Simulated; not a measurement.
# Which transitions make the dielectric constant of PtAs₂?

Sperrylite (PtAs₂) in the cubic space group Pa3̄; a = 5.966 Å. The program computed the response with r²SCAN, for independent particles, on a mesh of 4 × 4 × 4 k-points, with Gaussian lines of 0.17 eV full width.

By the Kramers–Kronig relation, ε₂ at all energies fixes ε₁ at zero, which with the ions held still is ε∞.

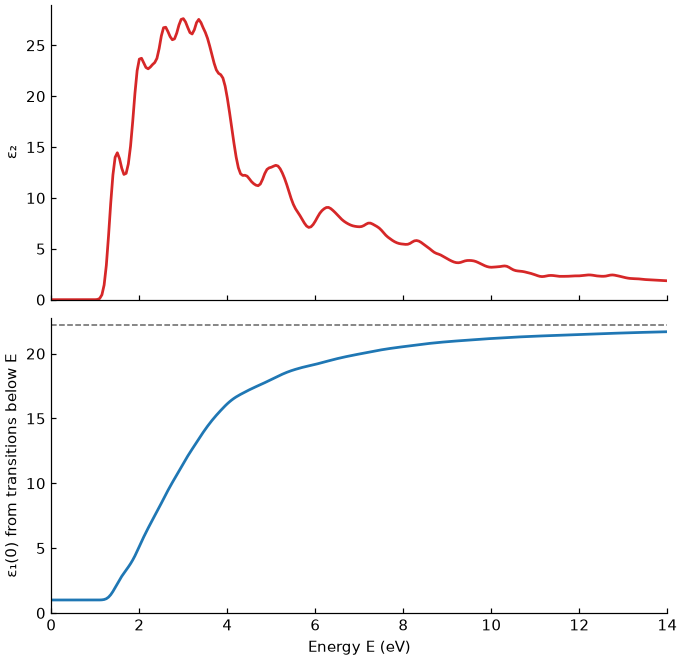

The lower curve adds up the transitions by ε₁(0) = 1 + (2/π) ∫ ε₂(E)/E dE, from zero to the energy on the axis. The dashed line marks where the run's own curve of ε₁ starts, 22.23. Half of what exceeds 1 is reached at 3.0 eV; transitions above 8 eV add 1.70. The integral ends at 21.69, so a small part comes from transitions beyond the plot. Weighted with E instead of 1/E, the same integral counts electrons: up to 14 eV it comes to 14.1 electrons for each PtAs₂.

Local fields, left out here, as a rule lower ε∞. Two errors of the gap work against each other: r²SCAN as a rule makes it too small, and leaving out spin–orbit coupling, which is sizeable for Pt, as a rule makes it too large.

The run (SCF and optical response, r2SCAN, As2Pt, 12 atoms, k-mesh 4×4×4, cutoff 500 eV, dense mesh 4×4×4) took 3.7 min on 4 threads of Intel Xeon Platinum 8488C (Sapphire Rapids), shared host.
